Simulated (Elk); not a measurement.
## CaF2 (Fm-3m): refractive index against wavelength

The refractive index of CaF2 (Fm-3m) below the direct gap (7.59 eV on the mesh) is read from one computed spectrum, n = √(Re ε).

It takes space group Fm-3m (No. 225, cubic). Conventional cell: a = 5.462 Å, b = 5.462 Å, c = 5.462 Å, α = 90.00°, β = 90.00°, γ = 90.00°. Ca on site a is surrounded by 8 F at 2.37 Å. F on site c has 4 Ca at 2.37 Å as nearest neighbours.

Method: Elk 11.2.3 (patched build), PBE, independent particles, k-mesh 10×10×10, Lorentzian half width 0.15 eV.

Launch of the response step: `OMP_NUM_THREADS=4 elk`. The run took 13 s, its band step included, on 4 threads of Arm Neoverse V1, with other jobs on the host.

```tsv
wavelength (nm)	photon energy E (eV)	n
532	2.331	1.5047
450	2.755	1.5103
405	3.061	1.5150
365	3.397	1.5211
308	4.025	1.5348
266	4.661	?
248	4.999	1.5641
```

In the single-oscillator model n² − 1 = E₀E_d/(E₀² − E²), so 1/(n² − 1) = E₀/E_d − E²/(E₀E_d) is linear in E².

Working, on the rows shown:

| x = E² (eV²) | y = 1/(n² − 1) |
| --- | --- |
| 5.43137 | 0.791063 |
| 7.59115 | 0.780636 |
| 9.37179 | 0.772067 |
| 11.5384 | 0.761183 |
| 16.2043 | 0.737675 |
| 24.9936 | 0.691367 |

Means: x̄ = 12.522, ȳ = 0.75567. Σ(x − x̄)(y − ȳ) = -1.299, Σ(x − x̄)² = 254.6. Slope = -1.299 / 254.6 = -0.005104; intercept = ȳ − slope · x̄ = 0.81957. Turned back into n, the line misses the rows shown by at most 0.00048.

Q: Predict the last column of the withheld row from the fit.

A: At x = 21.725 the line gives y = 0.70869, that is 1.5528. The run gave 1.5526, so the interpolation is off by 0.00016, 0.3 % of the range in the table.

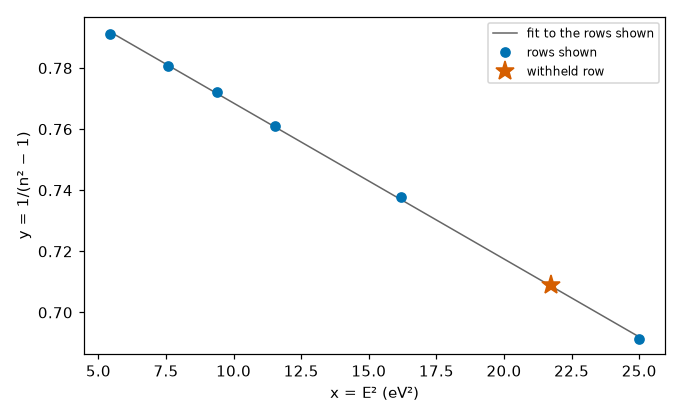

Refitted with all rows, the slope is -0.005098 and the intercept 0.81953. These give E₀ = √(intercept/−slope) = 12.68 eV and E_d = E₀/intercept = 15.5 eV; E₀ is 1.7 times the direct gap. The electronic limit at long wavelengths, without lattice vibrations, is n = √(1 + 1/intercept) = 1.490. Excitons are left out and so are local fields; PBE gaps are as a rule too small. The values come from a sum over the points of one k-mesh and carry its error, which grows as the direct gap shrinks.

[Logs are printed without paths, hosts, clocks, repeated set-up lines and the standing remarks that a program may print on its own settings, such as how far it seeks lower states.]
